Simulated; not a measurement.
Th2B4Ru6C (cell with a defect)

The calculation's input:

```
crystal:
  lattice:
    - [2.771348497, 4.8001164023, 0.0]
    - [2.771348497, -4.8001164023, 0.0]
    - [0.0, 0.0, -6.15173667]
  atoms:
    - { symbol: Th, position: [0.0, 0.0, 0.5] }
    - { symbol: Th, position: [0.0, 0.0, 0.0] }
    - { symbol: B, position: [0.3333333333, 0.6666666666, 0.5] }
    - { symbol: B, position: [0.3333333333, 0.6666666666, 0.0] }
    - { symbol: B, position: [0.6666666667, 0.3333333333, 0.5] }
    - { symbol: B, position: [0.6666666667, 0.3333333333, 0.0] }
    - { symbol: Ru, position: [0.5, 0.5, 0.25] }
    - { symbol: Ru, position: [0.5, 0.5, 0.75] }
    - { symbol: Ru, position: [0.5, 0.0, 0.25] }
    - { symbol: Ru, position: [0.5, 0.0, 0.75] }
    - { symbol: Ru, position: [0.0, 0.5, 0.25] }
    - { symbol: Ru, position: [0.0, 0.5, 0.75] }
    - { symbol: C, position: [0.0, 0.4166666667, 0.5] }
basis:
  ecutwfc: 420
kpoints:
  mp_grid: { grid: [6, 6, 6] }
hamiltonian:
  xc: pbe
scf:
  occupations: { method: gaussian, width: 0.15 }
output:
  forces: true
  stress: true
  eigenvalues: true
  write_density: true
  write_potential: true
  elf: true
  volumetric_format: npy
relax:
  adjacent_minimum: "off"
  f_tol: 0.03
  max_steps: 40
```

Launched as:

```sh
dft run input.yaml --threads 4 --pin off --max-ram 10240MiB --backend cpu --events-out ev --progress --plain --runs-dir out
```

The fields are those of the relaxed geometry.

Computed pressure about 15 GPa in this cell; computed without spin polarisation.

The calculation used DFT PBE, scalar-relativistic, plane waves, PAW.

The density is the valence pseudo-density of a PAW calculation; it isn't the true density close to the nuclei.

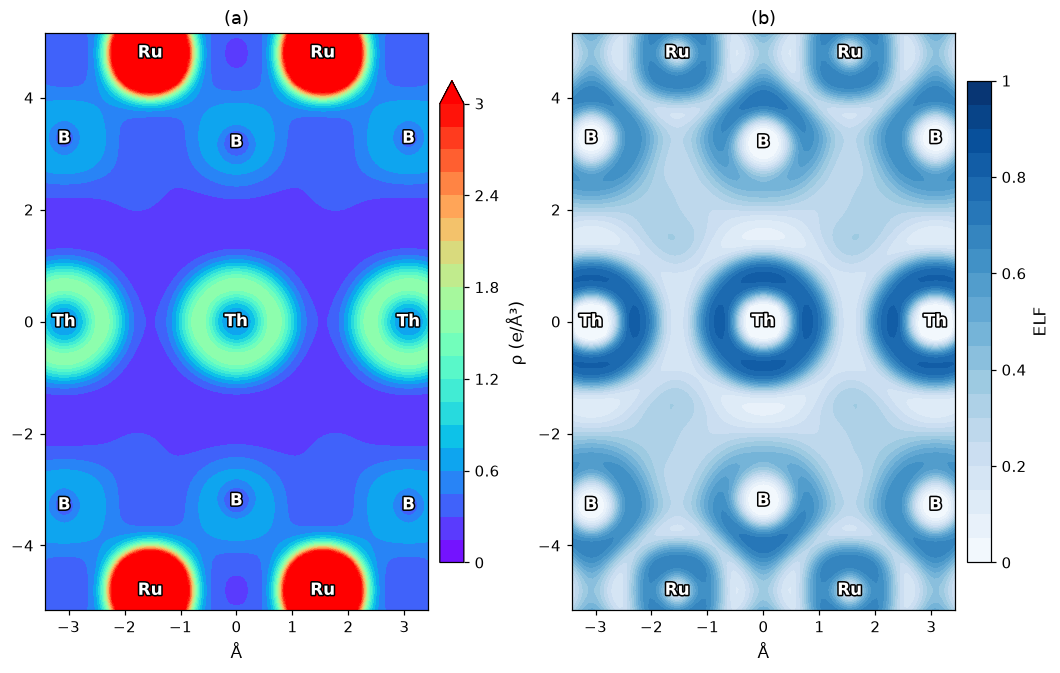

Figure 1. (a) valence electron density; (b) ELF on the (110) plane of the calculation cell.

Q: What does the map show?

A:
- Atoms in the plane: Th, B and Ru.
- B–Ru (2.17 Å): ρ at the midpoint is about 0.67 e/Å³, with its minimum of 0.59 e/Å³ about 0.9 Å from B; the ELF peaks at about 0.65 in the valence shell of B, 0.7 Å from its nucleus, and is about 0.30 at the midpoint.
- Between the atoms the lowest density in this plane is 0.16 e/Å³.
- The features right at Th and Ru lie inside the PAW spheres, where the map follows smoothed inner orbitals and isn't to be read closely.

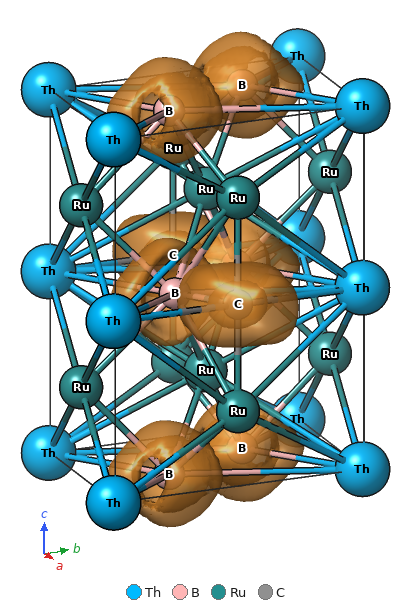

Figure 2. Isosurface of the electron localisation function at 0.6 (orange), seen slightly off an axis. Only the valence region is drawn (cores and ρ < 0.01 e/Å³ removed). Sticks mark near contacts.

Q: Identify the bonds, lone pairs and shells in this picture.

A: The ELF exceeds this value in one region on C in which the atom's valence shell and bonds are merged and four regions wrapped around B (the valence shell of each), counted in one cell of 13 atoms. Regions shared between cells count once. Along the contacts the grid gives the following. B–C (1.60 Å): the ELF peaks at about 0.85 between the atoms. Ru–C (1.81 Å): the ELF peaks at about 0.75 in the valence shell of C, 0.5 Å from its nucleus, and drops to about 0.40 between the two atoms.

Q: Does the calculation give a band gap?

A: It is metallic or semimetallic at this level of theory: no gap opens.

The PBE relaxation behind this (13 atoms in its input) needed 2.5 min (wall time) on 4 threads of Intel Xeon Platinum 8259CL (Skylake/Cascade Lake), with a peak memory of 1 GiB. The host was shared, and the program was a development build.
